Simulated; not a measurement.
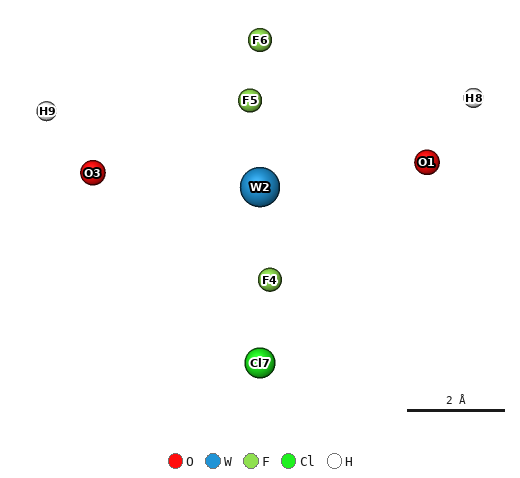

*The input geometry (ball-and-stick view, seen at a tilt; atoms are numbered from 1 in the order of the input). Sticks are drawn by distance; a stretched bond gets none, so the picture shows separate pieces.*

**Single-point calculation of WH2ClO2F3**

WH2ClO2F3, computed with RKS revPBE-d4/def2-TZVPD.

Some settings of this run were made unusual or wrong on purpose. The geometry comes from this level: PBE0-D4/def2-TZVP.

The program's output
```
Functional definition: revPBE
  name "revPBE"
  cite "Zhang & Yang, Phys. Rev. Lett. 80, 890 (1998) doi:10.1103/PhysRevLett.80.890"
  cite "Perdew, Burke & Ernzerhof, Phys. Rev. Lett. 77, 3865 (1996) doi:10.1103/PhysRevLett.77.3865"
  parameter kappa = 1.245
  parameter beta = 0.06672455060314922
  exchange = pbe_x(kappa = kappa, mu = beta*pi^2/3)
  correlation = pbe_c(beta = beta)
1687 factors; their error is unknown
mean field evaluation 1: about -26472.8806 eV, gradient 1.6e2 eV
mean field evaluation 2: about -22503.0627 eV, gradient 9.8e2 eV
mean field evaluation 4: about -25401.0525 eV, gradient 5.1e2 eV
mean field evaluation 8: about -26598.1671 eV, gradient 1.0e1 eV
mean field evaluation 16: about -26599.2025 eV, gradient 2.4e-3 eV
mean field evaluation 32: about -26586.3564 eV, gradient 7.3e1 eV
mean field evaluation 64: about -26599.1895 eV, gradient 6.6e-1 eV
mean field evaluation 96: about -26595.1708 eV, gradient 2.4e1 eV
mean field evaluation 128: about -26597.5590 eV, gradient 1.7e1 eV
mean field evaluation 160: about -26599.1425 eV, gradient 3.3e-2 eV
mean field evaluation 192: about -26599.1751 eV, gradient 2.1e-1 eV
mean field -26599.20247439 eV, -977.5026613467 hartree, gradient 1.5e-6 eV, S^2 0.000000; 9 other end points of the search recorded, 0 dependent functions left out
reference -26599.20261430 eV, -977.5026664883 hartree; 38, 38 occupied and 269, 269 virtual orbitals, 1687 factors
Total energy: -26599.44853334 eV, -977.5117038465 hartree
```

The run was set up as follows.

Input
```yaml
crystal:
  periodic: [false, false, false]
  atoms:
    - {symbol: O, position_ang: [-3.048837, -0.079414, 1.644737]}
    - {symbol: W, position_ang: [-0.057776, -0.436934, -0.133279]}
    - {symbol: O, position_ang: [3.053488, 0.113871, -1.634064]}
    - {symbol: F, position_ang: [-1.670203, 0.597592, -3.073200]}
    - {symbol: F, position_ang: [1.536274, -1.609645, 2.764451]}
    - {symbol: F, position_ang: [0.393398, 2.970243, 0.907139]}
    - {symbol: Cl, position_ang: [-0.596997, -4.510218, -1.377363]}
    - {symbol: H, position_ang: [-3.703853, 1.353688, 2.545877]}
    - {symbol: H, position_ang: [4.094506, 1.600836, -1.644299]}
basis:
  gaussian: {orbitals: def2-TZVPD}
hamiltonian: {xc: {name: revPBE}, dispersion: d4}
```

Launch command:
```bash
dft run in.yaml --threads 4 --pin off --events-out ev --progress --plain --max-ram 11315MiB
```

What the run reported

| quantity | value |
| --- | --- |
| outcome | converged |
| total energy | −26599.4485 eV |
| mean-field energy | −26599.2026 eV |
| dispersion energy | −0.2459 eV |
| SCF solution under orbital rotations | stable |
| hardware | 4 threads of Arm Neoverse V2, 23 GiB of memory available, shared host |
| wall time | 58 s (CPU time 3.7 min) |
| peak memory | 0.99 GiB |

What went wrong

The input was spoiled on purpose: the coordinates are scaled as if typed in the wrong unit. The run converged all the same; its numbers are those of the faulty input and shouldn't be used.
